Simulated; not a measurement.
# Bands by layer and vacuum level of four-layer SnO, part 3 of 4

Wanted: the bands by layer, the work function or ionisation potential, and valence spectra of four-layer SnO. Spin–orbit coupling is left out of the bands unless a step names it.

DFT, PBEsol, plane-wave PAW, default files, scalar-relativistic.

So far, work function, upper face (eV): step 3 (relaxation) 4.15.

### 4. Layer-resolved bands, DOS and potential

The main run: bands along the zone's path, each state's share in the top and middle regions, the DOS and the planar potential.

input.yaml

```yaml
crystal:
  lattice:
    - [3.7690399993, -0.0006077052, 0.0]
    - [0.0006094672, 3.769039999, 0.0]
    - [0.0, 0.0, 32.6606438434]
  atoms:
    - { symbol: Sn, position: [0.2499392785, 0.2499392785, 0.7460808162] }
    - { symbol: O, position: [0.2499233734, 0.7499220174, 0.7103876996] }
    - { symbol: O, position: [0.7499220174, 0.2499233734, 0.7103876996] }
    - { symbol: Sn, position: [0.7499461518, 0.7499461518, 0.6746716593] }
    - { symbol: Sn, position: [0.2500334125, 0.2500334125, 0.6051717714] }
    - { symbol: O, position: [0.7500547286, 0.250056432, 0.5697988998] }
    - { symbol: O, position: [0.250056432, 0.7500547286, 0.5697988998] }
    - { symbol: Sn, position: [0.750019019, 0.750019019, 0.5343883538] }
    - { symbol: Sn, position: [0.249980981, 0.249980981, 0.4656116462] }
    - { symbol: O, position: [0.2499452714, 0.749943568, 0.4302011002] }
    - { symbol: O, position: [0.749943568, 0.2499452714, 0.4302011002] }
    - { symbol: Sn, position: [0.7499665875, 0.7499665875, 0.3948282286] }
    - { symbol: Sn, position: [0.2500538482, 0.2500538482, 0.3253283407] }
    - { symbol: O, position: [0.7500766266, 0.2500779826, 0.2896123004] }
    - { symbol: O, position: [0.2500779826, 0.7500766266, 0.2896123004] }
    - { symbol: Sn, position: [0.7500607215, 0.7500607215, 0.2539191838] }
kpoints:
  mp_grid: { grid: [10, 10, 1] }
scf:
  occupations: { method: fermi_dirac, width: 0.05 }
  n_extra_bands: 15
hamiltonian:
  xc: pbesol
  pseudopotentials: { kind: paw }
output:
  forces: true
  write_potential: true
  volumetric_format: []
  dos:
    projected: true
    de: 0.05
    e_range: [-30, 12]
    method: { smearing: { sigma: 0.15, scheme: gaussian } }
  eigenstates:
    kpoints:
      - [0.5, 0.5, 0.0]
      - [0.46428571, 0.46428571, 0.0]
      - [0.42857143, 0.42857143, 0.0]
      - [0.39285714, 0.39285714, 0.0]
      - [0.35714286, 0.35714286, 0.0]
      - [0.32142857, 0.32142857, 0.0]
      # [... 26 more points ...]
      - [0.5, 0.4, 0.0]
      - [0.5, 0.45, 0.0]
    e_range: [-8.0, 4.0]
    unfold:
      supercell_matrix: [[1, 0, 0], [0, 1, 0], [0, 0, 1]]
      layers:
        axis: 3
        edges: [0.131448, 0.360078, 0.39384, 0.60616, 0.63992, 0.868551]
```

Launch:

```console
$ dft run input.yaml --threads 4 --pin off --max-ram 14336MiB --backend cpu --events-out ev --progress --plain --runs-dir out
```

Numbers of over 12 decimals in the logs are rounded to 6 here.

Log:

```text
[...]
Crystal: 16 atoms, lattice volume = 463.966 Å³
Basis set: ecut = 420 eV, 9045 PW (Γ), exchange–correlation on 54×54×450 points (8 copies of the dense FFT grid, shifted against one another)
Bands: 95, of which v1, the nominal top of the filled ones, is band 80 counted from 1 (79 counted from 0)
Symmetry: 4 space group operations
[...]
k-points: 31 of 100
[...]
SCF iter   1: F=—  HF=-52085.391610 eV  |F-HF|=—  |Δ(HF+E_count)|=         —  Δρ=1.10e-2  dr2=4.71e-1  ethr=1.77e-3  ⟨swp⟩=7.3  Hψ=12129  notcnv=0  defer=10
[...]
SCF iter   8: F=-52085.285029 eV  HF=-52085.285029 eV  |F-HF|=7.11e-8  |Δ(HF+E_count)|=   4.66e-7  Δρ=4.07e-6  dr2=7.63e-8  ethr=6.25e-11  ⟨swp⟩=20.5  Hψ=29937  notcnv=0
SCF 1 converged in 8 iterations: F = -52085.285029 eV  dr2 = 7.63e-8
[...]
NSCF: frozen V_eff on 34 k-points
[...]
SCF converged after 8 iterations
Free energy (F): -52085.285029 eV
[...]
Internal energy: -52085.279156 eV  (E = F + TS)
E sigma→0 (E₀):  -52085.282093 eV
Entropy (-TS):   -0.005873 eV (-0.367 meV/atom)
Fermi energy:    4.376941 eV
[...]
--- Forces (eV/Å), atoms counted from 1 ---
  atom   1  Sn    -0.00022244    -0.00022236     0.08303089
  atom   2  O      0.00042558     0.00031248     0.01596851
  atom   3  O      0.00031261     0.00042548     0.01596851
  atom   4  Sn    -0.00017842    -0.00017836     0.07322224
  atom   5  Sn     0.00009468     0.00009465     0.00152574
  atom   6  O     -0.00048727    -0.00066206     0.00096977
  atom   7  O     -0.00066221    -0.00048706     0.00096977
  atom   8  Sn     0.00049074     0.00049058     0.02774083
  atom   9  Sn    -0.00049074    -0.00049058    -0.02774083
  atom  10  O      0.00048727     0.00066206    -0.00096977
  atom  11  O      0.00066221     0.00048706    -0.00096977
  atom  12  Sn    -0.00009468    -0.00009465    -0.00152574
  atom  13  Sn     0.00017842     0.00017836    -0.07322224
  atom  14  O     -0.00042558    -0.00031248    -0.01596851
  atom  15  O     -0.00031261    -0.00042548    -0.01596851
  atom  16  Sn     0.00022244     0.00022236    -0.08303089
  max |Σ_I F_I| component: 2.71e-19 eV/Å
--- Band table (eV; the first three rows and the last of 31) ---
  k-point 0: bands = [... 76 lower, 2.3379, 3.2521, 3.9831, 4.3252, 6.0189, 6.0507, 6.1084, 6.2721, ... 11 higher]
  k-point 1: bands = [... 76 lower, 2.3859, 3.3597, 4.0134, 4.3261, 6.0817, 6.2266, 6.3434, 6.4751, ... 11 higher]
  k-point 2: bands = [... 76 lower, 2.4825, 3.4079, 3.8300, 4.0590, 5.6942, 6.2246, 6.8264, 6.9327, ... 11 higher]
  k-point 30: bands = [... 76 lower, 2.1252, 2.1252, 2.5161, 2.5161, 4.1557, 4.1557, 4.8110, 4.8110, ... 11 higher]
```

Wall time 64 s (4 threads of Arm Neoverse V1, shared host); peak memory 2 GiB.

Numbers from this step:

```
free energy                                    : -52085.2850 eV
energy at zero smearing                        : -52085.2821 eV
smearing term TS                               : 0.005873 eV
Fermi energy                                   : 4.377 eV
zero of energy                                 : Fermi level
share of occupied states in no projected shell : 0.0033 of the occupied states in the window
DOS at the Fermi level                         : 0.7041 states/eV/cell
work function, upper face                      : 4.125 eV
work function, lower face                      : 4.125 eV
```

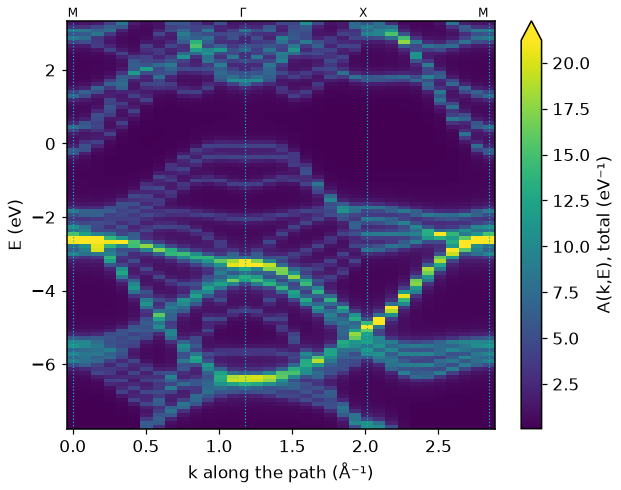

A(k,E), total over k along the path and E. Zero: Fermi level.

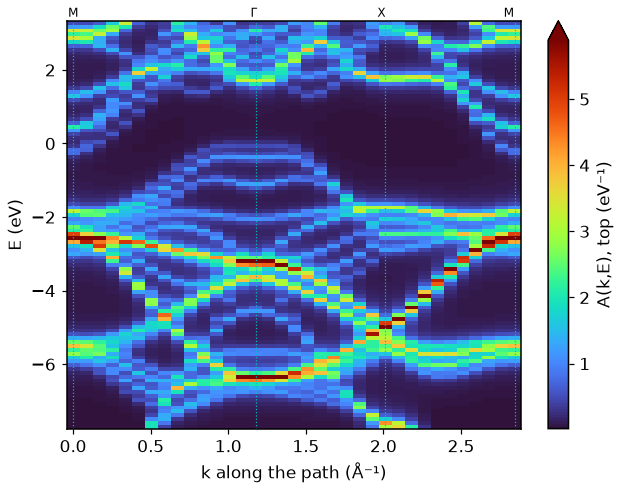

A(k,E), top over k along the path and E. Zero: Fermi level.

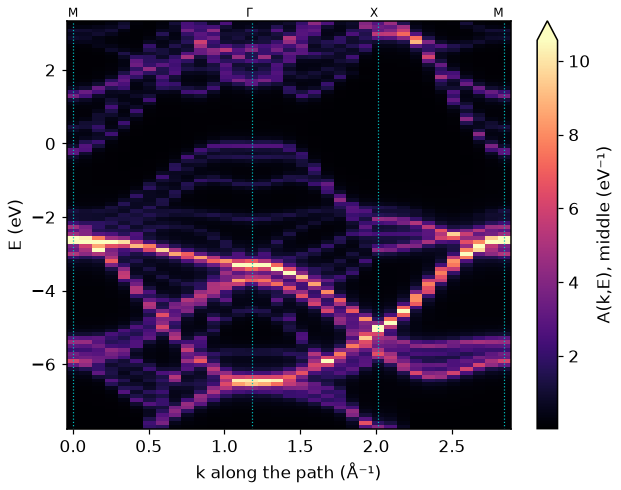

A(k,E), middle over k along the path and E. Zero: Fermi level.

Peaks of A(k,E) at the labelled points: for each region the eleven nearest the zero at most, each over 6 % of that point's highest, and the highest may be left out; weight and spread sum the levels within three half widths or 0.3 eV, so near peaks share levels. Peaks of the spectral function, the first 40 of 96 rows:

| point | weight on | E (eV) | A (1/eV) | weight near the peak | rms spread of levels (eV) |
| --- | --- | --- | --- | --- | --- |
| M | total | -5.5 | 10.87 | 6 | 0.154 |
| M | total | -5.38 | 10.32 | 4 | 0.075 |
| M | total | -2.98 | 9.795 | 2 | 0 |
| M | total | -2.6 | 33.34 | 10 | 0.04 |
| M | total | -2.26 | 10.6 | 6 | 0.138 |
| M | total | -1.86 | 8.843 | 2 | 0 |
| M | total | -0.22 | 8.195 | 2 | 0 |
| M | total | 0.44 | 8.165 | 2 | 0 |
| M | total | 1.32 | 8.097 | 2 | 0 |
| M | total | 2.84 | 8.933 | 4 | 0.111 |
| M | total | 3.06 | 8.929 | 4 | 0.111 |
| M | top | -5.74 | 2.927 | 1.599 | 0.149 |
| M | top | -5.52 | 3.871 | 1.815 | 0.141 |
| M | top | -2.98 | 1.364 | 0.236 | 0 |
| M | top | -2.54 | 8.892 | 2.984 | 0.117 |
| M | top | -2.26 | 2.514 | 2.431 | 0.112 |
| M | top | -1.86 | 3.325 | 0.782 | 0 |
| M | top | -0.22 | 1.077 | 0.254 | 0 |
| M | top | 0.44 | 2.289 | 0.566 | 0 |
| M | top | 1.32 | 1.801 | 0.442 | 0 |
| M | top | 2.84 | 3.603 | 1.597 | 0.111 |
| M | top | 3.06 | 3.513 | 1.597 | 0.111 |
| M | middle | -5.94 | 6.372 | 2.156 | 0.096 |
| M | middle | -5.74 | 3.848 | 2.517 | 0.156 |
| M | middle | -5.36 | 5.025 | 1.487 | 0.065 |
| M | middle | -2.98 | 5.267 | 1.114 | 0 |
| M | middle | -2.62 | 17.08 | 4.264 | 0.008 |
| M | middle | -2.26 | 4.739 | 0.967 | 0.001 |
| M | middle | -1.86 | 1.269 | 0.222 | 0 |
| M | middle | -0.22 | 4.19 | 1.037 | 0 |
| M | middle | 0.44 | 1.359 | 0.314 | 0 |
| M | middle | 1.32 | 4.039 | 1.008 | 0 |
| M | middle | 3.06 | 1.034 | 0.425 | 0.11 |
| Γ | total | -3.66 | 14.55 | 5 | 0.121 |
| Γ | total | -3.28 | 27.84 | 9 | 0.053 |
| Γ | total | -2.04 | 4.246 | 1 | 0 |
| Γ | total | -1.12 | 4.166 | 1 | 0 |
| Γ | total | -0.4 | 4.3 | 1 | 0 |
| Γ | total | -0.06 | 4.275 | 1 | 0 |
| Γ | total | 1.68 | 10.72 | 4 | 0.098 |

The DOS has structure finer than the step of the table below, so its rows give means over 2.5 eV, whole bins alone (the curve runs from -24.0 to 3.98 eV). Peaks (eV: height): total -21.52: 205; O 2p -8.93: 4.09, -5.42: 8.35, -3.12: 9.07, -1.93: 4.32; Sn 5s -9.03: 3.82, -1.93: 3.57, -1.12: 1.33, 3.48: 1.51; Sn 5p 1.88: 6.28, 2.67: 5.90, 3.08: 5.06, 3.48: 5.31; O 2s -22.02: 4.96, -18.43: 7.81.

The DOS by E, zero at the Fermi level; means over each step; values in states/eV/cell:

| E (eV) | total | O 2p | Sn 5s | Sn 5p | O 2s | Sn 4d |
| --- | --- | --- | --- | --- | --- | --- |
| -22.5 | 31.3 | 0.110 | 0.0342 | 0.127 | 0.761 | 30.3 |
| -20.0 | 3.58 | 0.0197 | 0.219 | 0.430 | 1.81 | 1.09 |
| -17.5 | 3.52 | 0.0116 | 0.0372 | 0.321 | 2.63 | 0.514 |
| -15.0 | 0 | 0 | 0 | 0 | 0 | 0 |
| -12.5 | 0 | 0 | 0 | 0 | 0 | 0 |
| -10.0 | 1.85 | 0.863 | 0.844 | 0.120 | 0.0162 | 0.00652 |
| -7.5 | 5.88 | 3.06 | 1.81 | 0.728 | 0.223 | 0.0249 |
| -5.0 | 8.83 | 6.64 | 0.349 | 1.55 | 0.155 | 0.0537 |
| -2.5 | 8.19 | 4.91 | 1.42 | 1.70 | 0.0517 | 0.0256 |
| 0.0 | 1.35 | 0.352 | 0.380 | 0.504 | 0.0585 | 0.00263 |
| 2.5 | 7.25 | 1.13 | 0.809 | 4.42 | 0.392 | 0.00985 |

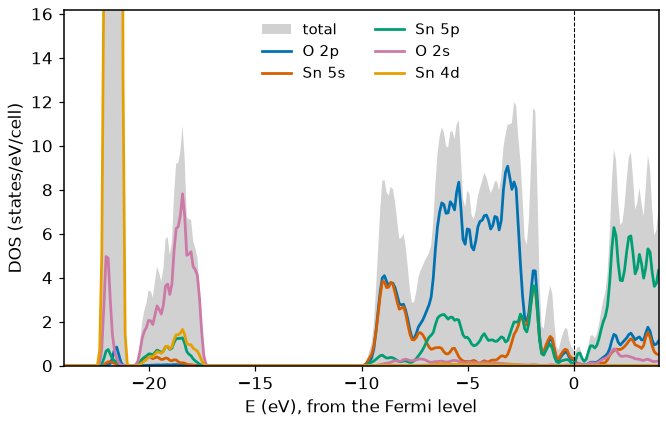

DOS, plotted against E. The peaks of deep states run off the scale.

Simulated valence spectra by photon energy, shown to 13 eV, since a deeper line would dwarf them at some energies; the 100 % can be that line's tail at the edge; this run's widths, added to any smearing of the DOS itself: Gaussian 0.2 eV, Lorentzian 0.2 eV. The intensity by binding energy, zero at the Fermi level; values in % of the maximum within 13 eV:

| binding energy (eV) | 21.2 eV | 60 eV | 1486.7 eV | 5950 eV |
| --- | --- | --- | --- | --- |
| 0 | 3.29 | 3.40 | 8.17 | 7.92 |
| 2 | 46.8 | 45.7 | 95.2 | 95.2 |
| 4 | 81.6 | 82.5 | 48.6 | 25.2 |
| 6 | 88.1 | 88.7 | 72.6 | 46.3 |
| 8 | 32.2 | 35.5 | 68.0 | 67.6 |
| 10 | 2.35 | 3.62 | 7.40 | 5.58 |
| 12 | - | 2.35 | 4.83 | 1.76 |

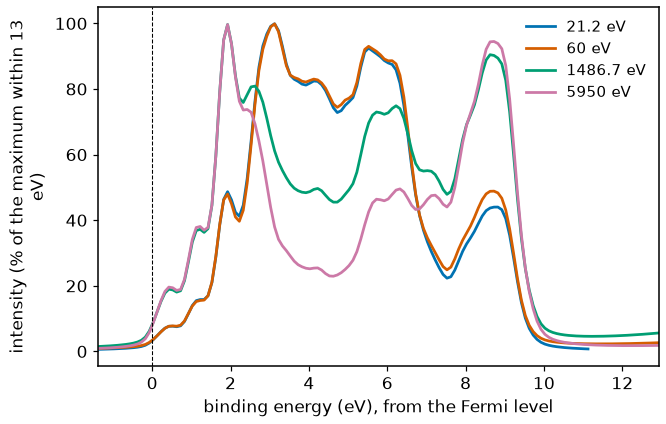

Intensity against binding energy.

Maxima picked by a test of local sharpness, so broad peaks and shoulders can be missing; peaks within 0.45 eV of a curve's cut are left out. Valence peaks, by row:

| photon energy (eV) | binding energy (eV) | height (% of the maximum within 13 eV) | main shell | its share (%) |
| --- | --- | --- | --- | --- |
| 21.2 | 8.8 | 44.05 | O 2p | 97.63 |
| 21.2 | 5.5 | 92.54 | O 2p | 94.92 |
| 21.2 | 4.15 | 82.51 | O 2p | 96.27 |
| 21.2 | 3.1 | 100 | O 2p | 96.63 |
| 21.2 | 1.9 | 48.83 | O 2p | 85.96 |
| 60 | 21.5 | 7105 | Sn 4d | 99.87 |
| 60 | 18.5 | 130.5 | Sn 4d | 75.69 |
| 60 | 8.7 | 48.9 | O 2p | 88.74 |
| 60 | 5.5 | 93.1 | O 2p | 93.21 |
| 60 | 4.15 | 83.04 | O 2p | 94.02 |
| 60 | 3.1 | 100 | O 2p | 95.32 |
| 60 | 1.9 | 48.25 | O 2p | 89.95 |
| 1487 | 21.55 | 15130 | Sn 4d | 99.8 |
| 1487 | 18.5 | 414.3 | Sn 4d | 50.73 |
| 1487 | 8.65 | 90.55 | Sn 5s | 74.03 |
| 1487 | 6.25 | 74.91 | Sn 5p | 35.37 |
| 1487 | 5.75 | 73.04 | Sn 5p | 35.54 |
| 1487 | 4.2 | 49.71 | O 2p | 33.83 |
| 1487 | 2.6 | 81.06 | Sn 5s | 43.16 |
| 1487 | 1.9 | 100 | Sn 5s | 53.77 |
| 1487 | 1.2 | 37.41 | Sn 5s | 57.91 |
| 1487 | 0.45 | 19.04 | Sn 5s | 64.28 |
| 5950 | 21.55 | 3945 | Sn 4d | 99.67 |
| 5950 | 18.5 | 136.1 | O 2s | 48.5 |
| 5950 | 8.65 | 94.59 | Sn 5s | 91.72 |
| 5950 | 7.2 | 47.74 | Sn 5s | 74.65 |
| 5950 | 6.3 | 49.6 | Sn 5p | 45.87 |
| 5950 | 5.75 | 46.47 | Sn 5p | 48.74 |
| 5950 | 1.9 | 100 | Sn 5s | 68.94 |
| 5950 | 1.2 | 38.31 | Sn 5s | 73.62 |
| 5950 | 0.45 | 19.71 | Sn 5s | 80.99 |

The planar mean, electrostatic potential oscillates, so the rows of the table below give means over windows of 2 Å about each position, cut where the curve ends. Its maxima inside the range that stand out by 2 % of the span (Å: eV): 8.3: -0.990, 10.6: -0.914, 11.8: 0.0215, 12.9: -0.921, 15.2: -0.939, 16.4: -0.227, 17.4: -0.939, 19.7: -0.921, 20.9: 0.0215, 22.1: -0.914, 24.4: -0.990. Its minima: 7.8: -2.37, 9.4: -8.85, 11.2: -2.53, 12.3: -2.53, 14.1: -8.97, 15.8: -2.49, 16.8: -2.49, 18.6: -8.97, 20.3: -2.53, 21.5: -2.53, 23.2: -8.85, 24.8: -2.37.

From the Fermi level. Table of planar mean, electrostatic potential by z; means over each step:

| z (Å) | planar mean, electrostatic potential (eV) |
| --- | --- |
| 0 | 4.13 |
| 2 | 4.13 |
| 4 | 4.12 |
| 6 | 3.82 |
| 8 | -1.48 |
| 10 | -4.96 |
| 12 | -1.48 |
| 14 | -5.57 |
| 16 | -1.51 |
| 18 | -4.87 |
| 20 | -2.10 |
| 22 | -2.81 |
| 24 | -4.30 |
| 26 | 2.58 |
| 28 | 4.12 |
| 30 | 4.13 |
| 32 | 4.13 |

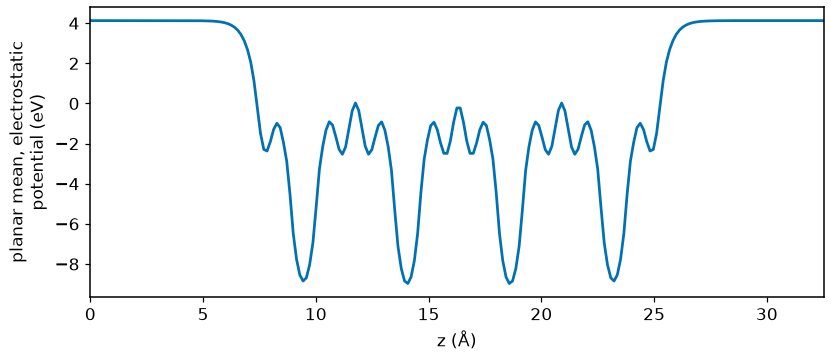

Planar mean, electrostatic potential, plotted against z.

The intensity has structure finer than the step of the table below, so its rows give means over 2 eV, whole bins alone (the curve runs from -24.0 to 1.38 eV). Peaks (eV: height): O K -8.6: 44.6, -3.2: 99.9; O K, E along x -8.6: 49.9, -3.1: 130; O K, E along y -8.6: 49.9, -3.1: 130; O K, E along z -5.5: 142, -2.0: 61.8.

Shapes are the site's partial DOS without matrix elements, which overweights lines from ligand s bands. Intensity against emission energy less the core level's binding energy, zero at the Fermi level; means over each step; values in % of the unpolarised maximum:

| emission energy less the core level's binding energy (eV) | O K | O K, E along x | O K, E along y | O K, E along z |
| --- | --- | --- | --- | --- |
| -22 | 1.72 | 1.82 | 1.82 | 1.51 |
| -20 | 0.491 | 0.615 | 0.615 | 0.241 |
| -18 | 0.357 | 0.484 | 0.484 | 0.104 |
| -16 | 0.135 | 0.139 | 0.139 | 0.127 |
| -14 | 0.209 | 0.214 | 0.214 | 0.200 |
| -12 | 0.433 | 0.449 | 0.449 | 0.402 |
| -10 | 10.2 | 11.2 | 11.2 | 8.09 |
| -8 | 36.6 | 41.8 | 41.8 | 26.4 |
| -6 | 79.6 | 68.2 | 68.2 | 102 |
| -4 | 90.4 | 96.3 | 96.3 | 78.7 |
| -2 | 47.4 | 48.0 | 48.0 | 46.2 |
| 0 | 4.64 | 2.94 | 2.94 | 7.94 |

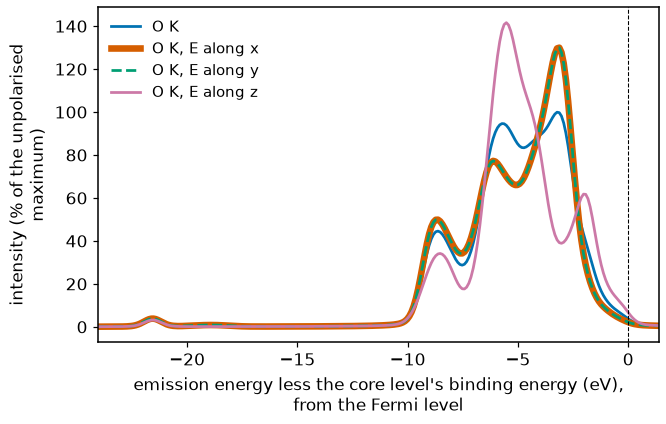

Intensity, plotted against emission energy less the core level's binding energy.

Sums over each group's atoms; left-over states aren't shared out by site. Site centres, by row:

| group | element | shell | occupied states | centre of occupied part (eV) | centre up to the window's top (eV) |
| --- | --- | --- | --- | --- | --- |
| layer 1 | Sn | 5s | 1.662 | -6.296 | -5.488 |
| layer 1 | Sn | 5p | 1.509 | -6.497 | -1.169 |
| layer 1 | Sn | 4d | 9.994 | -21.39 | -21.39 |
| layer 2 | O | 2s | 3.538 | -18.11 | -16.49 |
| layer 2 | O | 2p | 9.95 | -5.066 | -4.492 |
| layer 3 | Sn | 5s | 1.557 | -6.583 | -4.978 |
| layer 3 | Sn | 5p | 1.651 | -6.957 | -2.531 |
| layer 3 | Sn | 4d | 9.993 | -21.47 | -21.46 |
| middle | Sn | 5s | 3.096 | -6.615 | -4.999 |
| middle | Sn | 5p | 3.286 | -7.046 | -2.551 |
| middle | Sn | 4d | 19.99 | -21.48 | -21.47 |
| other layers | Sn | 5s | 6.325 | -6.511 | -5.094 |
| other layers | Sn | 5p | 6.438 | -6.892 | -2.131 |
| other layers | Sn | 4d | 39.97 | -21.45 | -21.44 |
| other layers | O | 2s | 10.61 | -18.12 | -16.61 |
| other layers | O | 2p | 29.83 | -5.102 | -4.509 |

Shapes are the site's partial DOS without matrix elements, which overweights lines from ligand s bands. Emission peaks, by row:

| line | energy (eV) | height (%) |
| --- | --- | --- |
| O K | -8.65 | 44.57 |
| O K | -5.7 | 94.67 |
| O K | -3.2 | 100 |
| O K, E along x | -8.65 | 49.97 |
| O K, E along x | -6.1 | 77.27 |
| O K, E along x | -3.15 | 130.2 |
| O K, E along y | -8.65 | 49.97 |
| O K, E along y | -6.1 | 77.27 |
| O K, E along y | -3.15 | 130.2 |
| O K, E along z | -8.55 | 34.15 |
| O K, E along z | -5.55 | 141.6 |
| O K, E along z | -2 | 61.96 |

The spectra weight each projected shell by its atomic cross section (Dirac–Hartree–Slater) and angular factor, for unpolarised light with the analyser at 45° from the beam. Broadening, on top of any smearing of the DOS itself: a Gaussian of 0.2 eV and a Lorentzian of 0.2 eV plus 0 times the binding energy (full widths), Fermi edge at 300 K. Each atom is damped by exp[−depth/(λ cos θ)], θ = 0° from the normal, λ from the universal curve. Curves are cut 10 eV under the photon energy, above any shell that the free atom's threshold puts out of reach, or at the lower edge of the window: 11.2 eV at 21.2 eV, 24.1 eV at 60 eV, 24.1 eV at 1486.7 eV and 24.1 eV at 5950 eV. Dipole terms alone, which is rough above 3 keV; no background, satellites or final-state effects.

Share of each shell in the spectrum's area (%), by photon energy:

| shell | 21.2 eV | 60 eV | 1486.7 eV | 5950 eV |
| --- | --- | --- | --- | --- |
| Sn 5s | 0.1 | 0.1 | 2.2 | 9.7 |
| Sn 5p | 5.2 | 0.1 | 1.4 | 4.2 |
| Sn 4d | 0.0 | 89.9 | 91.8 | 81.4 |
| O 2s | 0.0 | 1.3 | 3.7 | 4.5 |
| O 2p | 94.7 | 8.6 | 0.9 | 0.3 |

(Part 3 of 4 ends here.)

[Logs are printed without paths, hosts, clocks, repeated set-up lines and the standing remarks that a program may print on its own settings, such as how far it seeks lower states.]

[Hosts, paths, dates, database ids (printed as entryN), source tags and the programs' standing remarks are cut or masked in the printed files.]

[Maps of the electrostatic potential energy from the program leave out the sawtooth potential of an applied field or a dipole correction, so their vacuum need not be flat; work functions include it.]
